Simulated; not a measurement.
## A series of single points on Bi

System: Bi (I4/mcm, 4 atoms in the cell).
Method: Kohn-Sham DFT of a periodic cell, PBEsol, built-in PAW, no spin polarisation.

The 7 runs differ only in the geometry, by a strain of the cell at fixed fractional positions. Against run 4, the strain is εxy = η. The structure derives from a Materials Project entry.

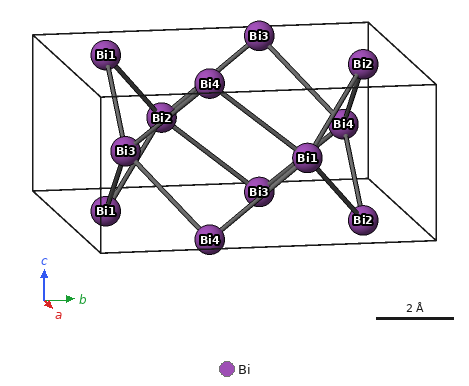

Figure 1. The structure of run 4 (ball-and-stick view of the cell 2 times as large as that of the calculation, set on its symmetry axes, seen slightly off an axis; atoms are numbered from 1 in the order of the input). An atom can appear more than once, as a periodic image.

**Input of run 4**
```yaml
crystal:
  lattice:
    - [-4.449748, 4.449748, 2.065632]
    - [4.449748, -4.449748, 2.065632]
    - [4.449748, 4.449748, -2.065632]
  atoms:
    - { symbol: Bi, position: [0.1456555, 0.3543445, 0.5] }
    - { symbol: Bi, position: [0.8543445, 0.6456555, 0.5] }
    - { symbol: Bi, position: [0.6456555, 0.1456555, 0.791311] }
    - { symbol: Bi, position: [0.3543445, 0.8543445, 0.208689] }
hamiltonian:
  xc: pbesol
  pseudopotentials: { kind: paw }
kpoints:
  mp_grid: { grid: [6, 6, 6] }
scf:
  occupations: { method: fermi_dirac, width: 0.05 }
output:
  forces: true
  stress: true
  eigenvalues: true
```

Command:
```bash
dft run input.yaml --threads 2 --pin off --max-ram 5632MiB --backend cpu --events-out ev --progress --plain --runs-dir out
```

Lattice vectors (Å) and fractional positions of run 4:
```
  -4.449748    4.449748    2.065632
   4.449748   -4.449748    2.065632
   4.449748    4.449748   -2.065632
Bi  0.145656  0.354345  0.500000
Bi  0.854345  0.645656  0.500000
Bi  0.645656  0.145656  0.791311
Bi  0.354345  0.854345  0.208689
```

Run 3 differs from it as follows:
```diff
-    - [-4.449748, 4.449748, 2.065632]
-    - [4.449748, -4.449748, 2.065632]
-    - [4.449748, 4.449748, -2.065632]
+    - [-4.47199674, 4.47199674, 2.065632]
+    - [4.47199674, -4.47199674, 2.065632]
+    - [4.42749926, 4.42749926, -2.065632]
```

**Results, with one run withheld**

```tsv
run	strain parameter η (%)	free energy per atom, from the lowest run given (meV)	pressure (GPa)
1	−2.0000	2.73	−1.77
2	−1.0000	0.69	−1.79
3	−0.5000	?	?
4	0.0000	0.00	−1.79
5	0.5000	0.17	−1.79
6	1.0000	0.69	−1.79
7	2.0000	2.73	−1.77
```

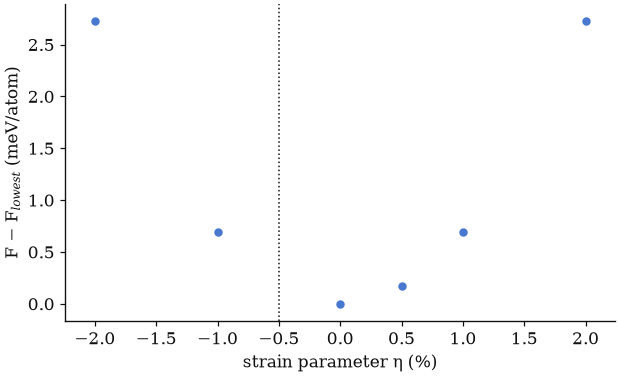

Figure 2. Free energy per atom of the runs given; the dotted line marks run 3.

What should run 3 give?

A cubic polynomial in the coordinate, fitted to the 6 runs given, misses them by at most 0.01 meV per atom. With x = η − 0.0833, it reads F = 0.0082232 + 0.11217 x + 0.68195 x² + 0.00037225 x³ (meV per atom). At run 3 it gives 0.17 meV per atom, and the run itself gives 0.17. The fit has its minimum at η = 0.0011 %.

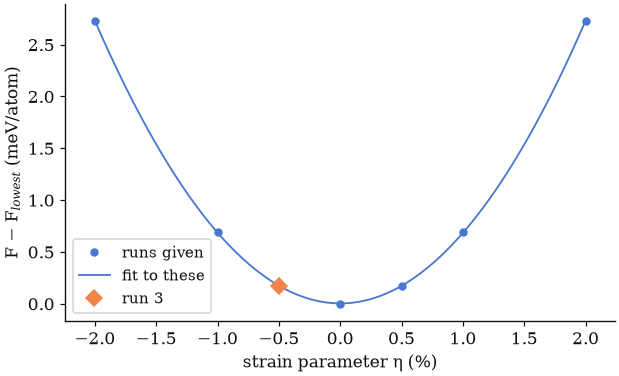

Figure 3. The fit and the withheld run.

**Output, shortened to warnings, some set-up lines, iterations and results (run 3)**
```
Basis set: ecut = 420 eV, 3179 PW (Γ), exchange–correlation on 90×90×90 points (8 copies of the dense FFT grid, shifted against one another)
Symmetry: 8 space group operations
k-points: 46 of 216
Initial density: superposition of atomic densities (neutral atoms: chi_scale 0, normalization atom), corrected by the library's trained network
[...]
SCF iter   1: F=—  HF=-48967.127980 eV  |F-HF|=—  |Δ(HF+E_count)|=         —  Δρ=1.72e-3  dr2=3.22e-3  ethr=1.77e-3  ⟨swp⟩=6.8  Hψ=7123  notcnv=0
SCF iter   2: F=—  HF=-48967.129666 eV  |F-HF|=—  |Δ(HF+E_count)|=   1.69e-3  Δρ=5.90e-4  dr2=5.58e-4  ethr=5.36e-6  ⟨swp⟩=2.5  Hψ=3613  notcnv=0  defer=4
SCF iter   3: F=—  HF=-48967.129542 eV  |F-HF|=—  |Δ(HF+E_count)|=   1.24e-4  Δρ=2.24e-4  dr2=7.45e-5  ethr=9.31e-7  ⟨swp⟩=2.0  Hψ=3030  notcnv=0  defer=4
SCF iter   4: F=—  HF=-48967.129563 eV  |F-HF|=—  |Δ(HF+E_count)|=   2.15e-5  Δρ=6.05e-5  dr2=5.70e-6  ethr=1.24e-7  ⟨swp⟩=2.0  Hψ=3029  notcnv=0  defer=4
SCF iter   5: F=—  HF=-48967.129563 eV  |F-HF|=—  |Δ(HF+E_count)|=   8.21e-7  Δρ=1.06e-5  dr2=1.77e-7  ethr=9.50e-9  ⟨swp⟩=2.0  Hψ=3033  notcnv=0  defer=4
SCF iter   6: F=-48967.129563 eV  HF=-48967.129563 eV  |F-HF|=6.26e-9  |Δ(HF+E_count)|=   5.20e-8  Δρ=2.59e-6  dr2=8.12e-9  ethr=1.67e-10  ⟨swp⟩=7.4  Hψ=7415  notcnv=0
SCF 1 converged in 6 iterations: F = -48967.129563 eV  dr2 = 8.12e-9
SCF converged after 6 iterations
Free energy (F): -48967.129563 eV
Harris-Foulkes:  -48967.129563 eV  (|F-HF|=6.26e-9)
Internal energy: -48967.108109 eV  (E = F + TS)
E sigma→0 (E₀):  -48967.118836 eV
Entropy (-TS):   -0.021454 eV (-5.363 meV/atom)
Fermi energy:    7.777665 eV
--- Per-component energies (eV) ---
  E_band       = -557.884760
  E_kinetic    = 1208.020302
  E_local      = -7454.123616  (includes V_loc(G=0)·N_el)
  E_nonlocal   = 2246.554171
  E_hartree    = 2582.324536
  E_xc         = -599.378951
  E_vxc        = -574.247223  (∫ρ·V_xc dr)
  E_paw        = -42037.715568  (= ΣΔE_a)
  E_vpaw       = -1148.734983  (= ΣTr[D̂ρ^β])
  E_aug_tail   = -0.001854  (compensation charges beyond the density's cutoff)
  E_ewald      = -4913.146138
  E_core_change = 0.359009  (= ΣΔE_core)
  E_smearing   = -0.021454  (= −TS)
  E_closure    = -0.000000  (closes the sum)
  Σ components = -48967.129563   (vs F -48967.129563, Δ=0.00e0)
--- Forces (eV/Å), atoms counted from 1 ---
  atom   1  Bi     0.14940312    -0.14940312    -0.00000000
  atom   2  Bi    -0.14940312     0.14940312     0.00000000
  atom   3  Bi    -0.15939540    -0.15939540    -0.00000000
  atom   4  Bi     0.15939540     0.15939540     0.00000000
  max |Σ_I F_I| component: 2.78e-17 eV/Å
--- Stress (GPa, compression-positive) ---
       -1.615615       0.143868       0.000000
        0.143868      -1.615615       0.000000
        0.000000       0.000000      -2.147208
  P = ⅓ Tr σ = -1.7928 GPa (-17.928 kbar)
```

Notes: Spin–orbit coupling is left out, which matters for Bi.

Time and hardware: 7 timed runs behind this (PBEsol single point; inputs of 4 atoms) took 4.3 to 6.4 s of wall time each (median 6.2 s), on 2 threads of Arm Neoverse V2. The hosts were shared, and the program was a development build.
